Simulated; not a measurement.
# CH5ClGaNS: single points with varied inputs, part 2 of 2

Gaussian basis; the settings change from run to run.

### Step 7. PBEsol/cc-pVTZ-DK

Set apart from the defaults: charge -1, multiplicity 2, atoms shaken by 0.03 Å, density fitting with def2-universal-jkfit.

Contents of in.yaml:

```yaml
crystal:
  periodic: [false, false, false]
  atoms:
    - {symbol: C, position_ang: [-0.829657, 0.113233, 1.170610]}
    - {symbol: N, position_ang: [-0.327605, 0.803624, -0.000299]}
    - {symbol: Ga, position_ang: [0.747936, 0.193564, -1.279677]}
    - {symbol: S, position_ang: [1.689880, -1.810925, -1.293474]}
    - {symbol: Cl, position_ang: [1.280673, 1.543575, -2.842909]}
    - {symbol: H, position_ang: [-0.481745, -0.890307, 1.255765]}
    - {symbol: H, position_ang: [-0.506319, 0.575552, 2.146157]}
    - {symbol: H, position_ang: [-1.938219, -0.045350, 1.238086]}
    - {symbol: H, position_ang: [-0.694602, 1.762665, -0.150543]}
    - {symbol: H, position_ang: [1.104089, -2.152991, -0.207354]}
basis:
  gaussian: {orbitals: cc-pVTZ-DK, fitting: {mean_field: def2-universal-jkfit}}
total_charge: -1
magnetization: {spin_polarized: true, initial_magnetization: 1}
hamiltonian: {xc: {name: PBEsol}}
output: {forces: true}
```

The run is started by

```bash
> dft run in.yaml --threads 4 --pin off --events-out ev --progress --plain --max-ram 10444MiB
```

Output (excerpt; [...] marks lines left out):

```text
Functional definition: PBEsol
  name "PBEsol"
  cite "Perdew et al., Phys. Rev. Lett. 100, 136406 (2008) doi:10.1103/PhysRevLett.100.136406"
  cite "Perdew, Burke & Ernzerhof, Phys. Rev. Lett. 77, 3865 (1996) doi:10.1103/PhysRevLett.77.3865"
  parent pbesol
[...]
764 factors; integrals over basis functions are off by at most 1.0e0 eV
[...]
mean field -78828.02046268 eV, -2896.8763204520 hartree, gradient 1.7e-5 eV, S^2 0.751809; 5 other end points of the search recorded, 0 dependent functions left out
[...]
reference -78828.02050960 eV, -2896.8763221764 hartree; 42, 41 occupied and 199, 200 virtual orbitals, 764 factors
Total energy: -78828.02050960 eV, -2896.8763221764 hartree
Relativity: scalar
Atom 0 at    -0.829657     0.113233     1.170610 Å, force    -0.561278     1.429169     0.607608 eV/Å
Atom 1 at    -0.327605     0.803624    -0.000299 Å, force    -1.434725     0.924771     1.771038 eV/Å
Atom 2 at     0.747936     0.193564    -1.279677 Å, force    -0.410237    -1.040862    -0.498443 eV/Å
Atom 3 at     1.689880    -1.810925    -1.293474 Å, force     2.030765    -0.919306    -1.858620 eV/Å
Atom 4 at     1.280673     1.543575    -2.842909 Å, force     0.662367     1.563994    -1.443297 eV/Å
Atom 5 at    -0.481745    -0.890307     1.255765 Å, force     0.887834    -1.330639    -0.363038 eV/Å
Atom 6 at    -0.506319     0.575552     2.146157 Å, force    -0.250433     0.000204    -0.353267 eV/Å
Atom 7 at    -1.938219    -0.045350     1.238086 Å, force     0.149339     0.462700    -0.214389 eV/Å
Atom 8 at    -0.694602     1.762665    -0.150543 Å, force     0.020978    -0.432718     0.319949 eV/Å
Atom 9 at     1.104089    -2.152991    -0.207354 Å, force    -1.094611    -0.657310     2.032459 eV/Å
Dipole moment:    -0.288691     0.169428     0.521664 e Å
```

Run time: 16 s. Hardware: 4 threads of Intel Xeon at 2.50GHz, shared host; peak memory 0.54 GiB.

Largest force 2.902 eV/Å, ⟨S²⟩ 0.752.

### Step 8. r2SCAN0/aug-cc-pVDZ

Options: a point charge of 0.50 e beside it, D3(BJ) with three-body dispersion, the search for lower states set to full.

Contents of in.yaml:

```yaml
crystal:
  periodic: [false, false, false]
  atoms:
    - {symbol: C, position_ang: [-0.830293, 0.086927, 1.177924]}
    - {symbol: N, position_ang: [-0.346610, 0.781385, 0.009533]}
    - {symbol: Ga, position_ang: [0.779871, 0.180881, -1.260922]}
    - {symbol: S, position_ang: [1.694320, -1.805247, -1.316112]}
    - {symbol: Cl, position_ang: [1.254905, 1.535255, -2.845795]}
    - {symbol: H, position_ang: [-0.418523, -0.924372, 1.214966]}
    - {symbol: H, position_ang: [-0.535992, 0.585840, 2.108505]}
    - {symbol: H, position_ang: [-1.921810, -0.012969, 1.177860]}
    - {symbol: H, position_ang: [-0.694006, 1.722000, -0.086717]}
    - {symbol: H, position_ang: [1.101339, -2.200799, -0.176341]}
basis:
  gaussian: {orbitals: aug-cc-pVDZ, point_charges: [{charge: 0.50, position_ang: [6.507, -0.727, 0.143]}]}
hamiltonian: {xc: {name: r2SCAN0}, dispersion: d3bjatm}
scf: {lower_state_search: full}
output: {forces: true}
```

The command is unchanged.

Output (excerpt; [...] marks lines left out):

```text
Functional definition: r2SCAN0
  name "r2SCAN0"
  cite "Bursch, Neugebauer, Ehlert & Grimme, J. Chem. Phys. 156, 134105 (2022) doi:10.1063/5.0086040"
  cite "Furness, Kaplan, Ning, Perdew & Sun, J. Phys. Chem. Lett. 11, 8208 (2020) doi:10.1021/acs.jpclett.0c02405"
  cite "Furness, Kaplan, Ning, Perdew & Sun, J. Phys. Chem. Lett. 11, 9248 (2020) doi:10.1021/acs.jpclett.0c03077"
  parent r2scan
[...]
1843 factors; integrals over basis functions are off by at most 9.3e-4 eV
[...]
mean field -78342.95503298 eV, -2879.0504946997 hartree, gradient 3.2e-5 eV, S^2 0.000000; 0 other end points of the search recorded, 0 dependent functions left out
[...]
reference -78342.95505687 eV, -2879.0504955779 hartree; 41, 41 occupied and 140, 140 virtual orbitals, 1843 factors
Total energy: -78343.04094814 eV, -2879.0536520239 hartree
Atom 0 at    -0.830293     0.086927     1.177924 Å, force    -0.034146    -0.044394     0.067006 eV/Å
Atom 1 at    -0.346610     0.781385     0.009533 Å, force     0.123366     0.019391    -0.113956 eV/Å
Atom 2 at     0.779871     0.180881    -1.260922 Å, force    -0.206214     0.076156     0.080522 eV/Å
Atom 3 at     1.694320    -1.805247    -1.316112 Å, force     0.160473     0.024131    -0.120430 eV/Å
Atom 4 at     1.254905     1.535255    -2.845795 Å, force     0.065078     0.017934    -0.032580 eV/Å
Atom 5 at    -0.418523    -0.924372     1.214966 Å, force     0.026610    -0.059720    -0.016572 eV/Å
Atom 6 at    -0.535992     0.585840     2.108505 Å, force     0.010811     0.034144     0.027186 eV/Å
Atom 7 at    -1.921810    -0.012969     1.177860 Å, force    -0.027458     0.005424    -0.015362 eV/Å
Atom 8 at    -0.694006     1.722000    -0.086717 Å, force    -0.012373     0.005268    -0.009772 eV/Å
Atom 9 at     1.101339    -2.200799    -0.176341 Å, force    -0.082289    -0.072100     0.155861 eV/Å
Dipole moment:    -0.489107    -0.045032     0.549844 e Å
```

Wall time 16 s (4 threads of Intel Xeon at 2.50GHz, shared host); peak memory 0.7 GiB.

Largest force 0.234 eV/Å, dipole 3.54 D.

### Step 9. r2SCAN50/def2-TZVP

This run has charge -1, multiplicity 2, coordinates scaled by 1.05, D4 dispersion, high accuracy.

Contents of in.yaml:

```yaml
crystal:
  periodic: [false, false, false]
  atoms:
    - {symbol: C, position_ang: [-0.871807, 0.091274, 1.236821]}
    - {symbol: N, position_ang: [-0.363941, 0.820454, 0.010010]}
    - {symbol: Ga, position_ang: [0.818864, 0.189925, -1.323968]}
    - {symbol: S, position_ang: [1.779036, -1.895509, -1.381918]}
    - {symbol: Cl, position_ang: [1.317650, 1.612017, -2.988085]}
    - {symbol: H, position_ang: [-0.439449, -0.970591, 1.275715]}
    - {symbol: H, position_ang: [-0.562792, 0.615132, 2.213930]}
    - {symbol: H, position_ang: [-2.017901, -0.013617, 1.236753]}
    - {symbol: H, position_ang: [-0.728706, 1.808100, -0.091053]}
    - {symbol: H, position_ang: [1.156406, -2.310839, -0.185158]}
basis:
  gaussian: {orbitals: def2-TZVP}
total_charge: -1
magnetization: {spin_polarized: true, initial_magnetization: 1}
hamiltonian: {xc: {name: r2SCAN50}, dispersion: d4}
accuracy: high
```

Launched as before.

Output (excerpt; [...] marks lines left out):

```text
Functional definition: r2SCAN50
  name "r2SCAN50"
  cite "Bursch, Neugebauer, Ehlert & Grimme, J. Chem. Phys. 156, 134105 (2022) doi:10.1063/5.0086040"
  cite "Furness, Kaplan, Ning, Perdew & Sun, J. Phys. Chem. Lett. 11, 8208 (2020) doi:10.1021/acs.jpclett.0c02405"
  cite "Furness, Kaplan, Ning, Perdew & Sun, J. Phys. Chem. Lett. 11, 9248 (2020) doi:10.1021/acs.jpclett.0c03077"
  parent r2scan
[...]
3718 factors; integrals over basis functions are off by at most 1.6e-8 eV
[...]
mean field -78342.85991851 eV, -2879.0469993075 hartree, gradient 9.8e-8 eV, S^2 0.757968; 2 other end points of the search recorded, 0 dependent functions left out
reference -78342.85992020 eV, -2879.0469993698 hartree; 42, 41 occupied and 172, 173 virtual orbitals, 3718 factors
Total energy: -78342.95565558 eV, -2879.0505175798 hartree
```

It took 99 s on 4 threads of Intel Xeon at 2.50GHz, shared host; peak memory 1.9 GiB.

⟨S²⟩ 0.758.

### Step 10. RPBE/STO-3G

Options: multiplicity 3, restricted open-shell orbitals, atoms shaken by 0.15 Å, D3(BJ) with three-body dispersion.

Contents of in.yaml:

```yaml
crystal:
  periodic: [false, false, false]
  atoms:
    - {symbol: C, position_ang: [-0.979648, -0.007667, 1.035409]}
    - {symbol: N, position_ang: [-0.374180, 0.701791, 0.033859]}
    - {symbol: Ga, position_ang: [0.742293, 0.056145, -1.096549]}
    - {symbol: S, position_ang: [1.822815, -1.938575, -0.835252]}
    - {symbol: Cl, position_ang: [1.222366, 1.671989, -2.657567]}
    - {symbol: H, position_ang: [-0.353512, -0.990777, 1.216376]}
    - {symbol: H, position_ang: [-0.513628, 0.708682, 1.873621]}
    - {symbol: H, position_ang: [-1.906090, -0.110137, 1.119536]}
    - {symbol: H, position_ang: [-0.919433, 1.592890, -0.156814]}
    - {symbol: H, position_ang: [1.215612, -2.142292, -0.204898]}
basis:
  gaussian: {orbitals: STO-3G}
magnetization: {spin_polarized: false, initial_magnetization: 2}
hamiltonian: {xc: {name: RPBE}, dispersion: d3bjatm}
output: {forces: true}
```

The command is unchanged.

Output (excerpt; [...] marks lines left out):

```text
Functional definition: RPBE
  name "RPBE"
  cite "Hammer, Hansen & Nørskov, Phys. Rev. B 59, 7413 (1999) doi:10.1103/PhysRevB.59.7413"
  cite "Perdew, Burke & Ernzerhof, Phys. Rev. Lett. 77, 3865 (1996) doi:10.1103/PhysRevLett.77.3865"
[...]
590 factors; integrals over basis functions are off by at most 4.6e-5 eV
[...]
mean field -77427.58438000 eV, -2845.4112436634 hartree, gradient 1.8e-5 eV, S^2 2.000000; 14 other end points of the search recorded, 0 dependent functions left out
[...]
reference -77427.58440513 eV, -2845.4112445869 hartree; 42, 40 occupied and 9, 11 virtual orbitals, 590 factors
Total energy: -77429.12260285 eV, -2845.4677723104 hartree
Atom 0 at    -0.979648    -0.007667     1.035409 Å, force    13.451962    -0.897135     6.453349 eV/Å
Atom 1 at    -0.374180     0.701791     0.033859 Å, force     2.542806     2.143433    -7.600841 eV/Å
Atom 2 at     0.742293     0.056145    -1.096549 Å, force    -1.738157     0.143438    -0.654890 eV/Å
Atom 3 at     1.822815    -1.938575    -0.835252 Å, force    32.910558    12.650436   -34.232097 eV/Å
Atom 4 at     1.222366     1.671989    -2.657567 Å, force     0.178647    -0.844348     1.275547 eV/Å
Atom 5 at    -0.353512    -0.990777     1.216376 Å, force    -1.862474     1.435504    -0.404578 eV/Å
Atom 6 at    -0.513628     0.708682     1.873621 Å, force    -2.113594    -2.015455     0.399916 eV/Å
Atom 7 at    -1.906090    -0.110137     1.119536 Å, force   -10.958417    -1.106711     0.509105 eV/Å
Atom 8 at    -0.919433     1.592890    -0.156814 Å, force     0.609315    -0.229753    -0.154409 eV/Å
Atom 9 at     1.215612    -2.142292    -0.204898 Å, force   -33.020646   -11.279408    34.408897 eV/Å
Dipole moment:    -0.455681    -0.208418     0.965894 e Å
```

Run time: 16 s. Hardware: 4 threads of Intel Xeon at 2.50GHz, shared host.

Largest force 49.142 eV/Å, dipole 5.23 D.

### Step 11. All runs side by side

```
               level  charge  multiplicity               geometry  functions  energy (eV)     time
 r2SCANh/def2-mTZVPP       1             2                relaxed        158   -78336.357     36 s
CAM-B3LYP/cc-pVTZ-DK       0             1                 shaken        241   -78937.663     16 s
   CAM-B3LYP/cc-pVDZ       0             1                relaxed        116   -78349.302    4.8 s
 PBE-QIDH/cc-pVTZ-DK      -1             2                relaxed        241   -78901.871  2.2 min
revPBE0/ANO-RCC-VTZP       0             3   shaken, point charge        241   -78923.792     74 s
   PBEsol/cc-pVTZ-DK      -1             2                 shaken        241   -78828.021     16 s
 r2SCAN0/aug-cc-pVDZ       0             1  relaxed, point charge        181   -78343.041     16 s
  r2SCAN50/def2-TZVP      -1             2                 scaled        214   -78342.956     99 s
         RPBE/STO-3G       0             3                 shaken         51   -77429.123     16 s
```

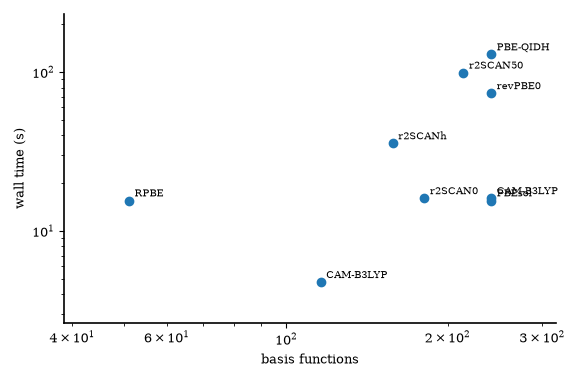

Wall time against the number of basis functions (shared host).

### Step 12. Outcome

This closing draws on all 2 parts.

| quantity | value |
| --- | --- |
| runs | 9 |
| quickest | CAM-B3LYP/cc-pVDZ, 4.8 s |
| slowest | PBE-QIDH/cc-pVTZ-DK, 2.2 min |

**Reading.** The runs differ in state or geometry as well as level, so their energies can't be set against each other. PBE-QIDH/cc-pVTZ-DK took 27 times as long as CAM-B3LYP/cc-pVDZ. The jobs differ in tasks and options as well as level.
